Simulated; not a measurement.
# TiCo: density of states by spin

TiCo in the cubic space group Pm3̄m, a = 2.986 Å. Computed with PBEsol (a plane-wave cutoff of 420 eV and 14 × 14 × 14 k-points); the density of states was taken on 22 × 22 × 22 k-points. Moments: Co 0.9 μB, on a single atom of the cell; whether another order lies lower isn't shown here.

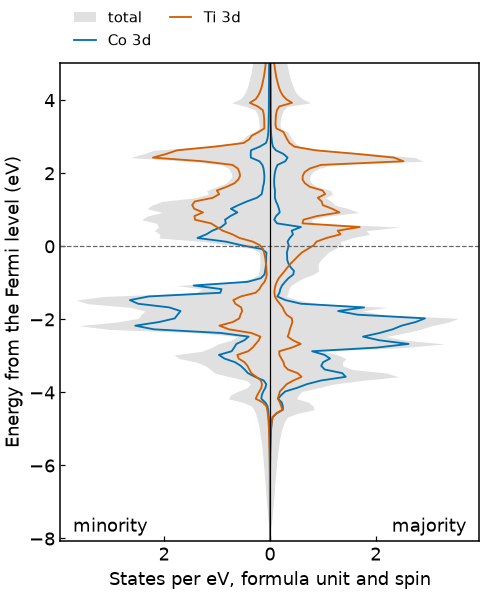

The net spin moment, the surplus of filled majority states, is 0.80 μB per formula unit. At the Fermi level the two spins have 1.3 (majority) and 0.66 (minority) states per eV and formula unit. Majority states prevail there. Averaged over filled and empty states, the Co 3d states of the two spins are centred at −2.00 and −1.15 eV, an exchange splitting of 0.85 eV. Whether the real metal orders at all isn't settled by such a run.

The structure is taken as given: this run doesn't tell whether it is the form that the compound takes at room conditions.

Measured cost: 20 s on 2 threads of AMD EPYC 7R43 (Zen 3), shared host (SCF, bands and DOS, PBEsol, spin-polarised, TiCo, 2 atoms, k-mesh 14×14×14, cutoff 420 eV, dense mesh 22×22×22).
